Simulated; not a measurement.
# Bands of MgSe along high-symmetry lines under strain

MgSe, cubic, space group Fm3̄m (No. 225), with a = 5.451 Å. Calculated with the PBEsol functional (a plane-wave cutoff of 420 eV and 10 × 10 × 10 k-points). Changes of the cell edges count from the unstrained cell. Each panel has its zero at its own valence-band top.

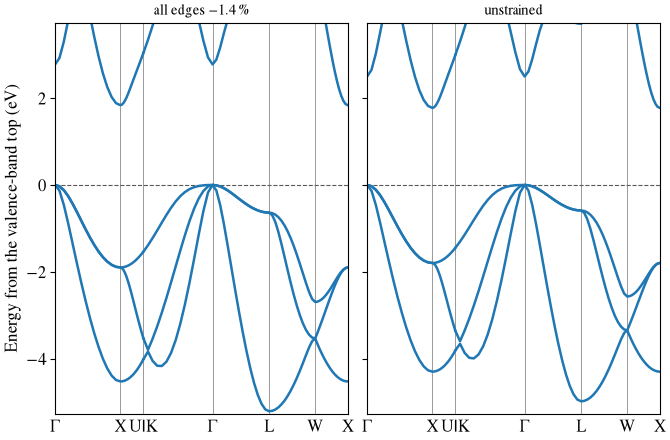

```
            cell  gap on the path (eV)  smallest vertical gap (eV)  valence top  conduction bottom
all edges −1.4 %                  1.84                        2.78            Γ                  X
      unstrained                  1.77                        2.50            Γ                  X
```

The gap on this path is largest at all edges −1.4 %, 1.84 eV, and smallest in the unstrained cell, 1.77 eV. Gaps from PBEsol tend to fall short of measured ones, often by a third or more. The run leaves out spin–orbit coupling, which splits some of these bands by up to a few tenths of an eV.

Wall times of the underlying runs (SCF, bands and DOS, PBEsol, MgSe, 2 atoms, k-mesh 10×10×10, cutoff 420 eV, dense mesh 16×16×16): 2 runs, 4.5 to 4.6 s each, on 2 threads of Arm Neoverse V1, shared host.
